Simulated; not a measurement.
# Phonon branches of Hf

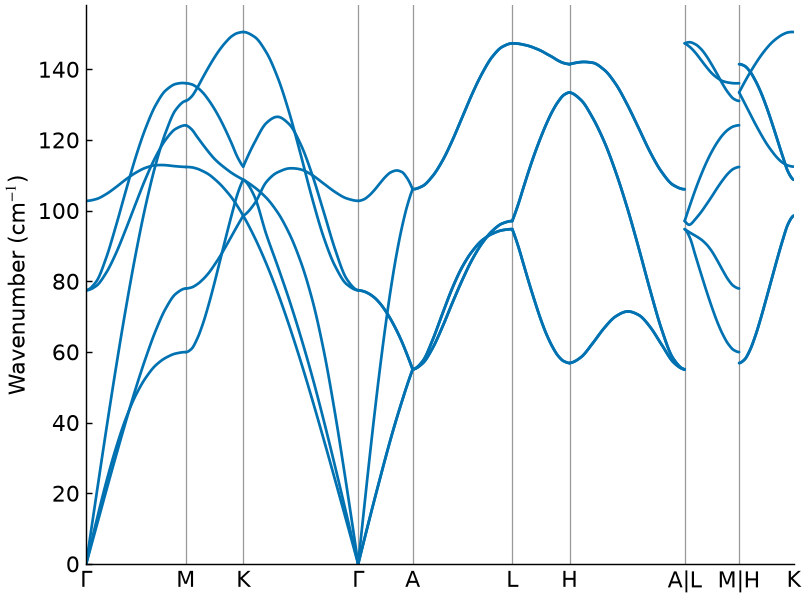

Hafnium (Hf) in the hexagonal space group P6₃/mmc; a = 3.204 Å and c = 5.073 Å. Frequencies computed with PBE by linear response on a 3 × 3 × 2 mesh of wavevectors (a plane-wave cutoff of 680 eV and 15 × 15 × 8 k-points).

The primitive cell holds two atoms, which makes six branches: three acoustic ones and three optical ones. Next to Γ, towards M, the slopes of the three acoustic branches are 1.7, 2.0 and 3.2 km/s; these are the speeds of sound in that direction. Along Γ–A, for example, the two lowest branches coincide: they are the transverse acoustic pair, which reaches 55.1 cm⁻¹ at A. The zero-point energy comes to 18.6 meV per atom.

Measured cost: 3.9 min on 16 threads of Arm Neoverse V1, shared host (DFPT phonons and electron-phonon coupling, PBE, Hf, 2 atoms, k-mesh 15×15×8, cutoff 680.3 eV, q-mesh 3×3×2).
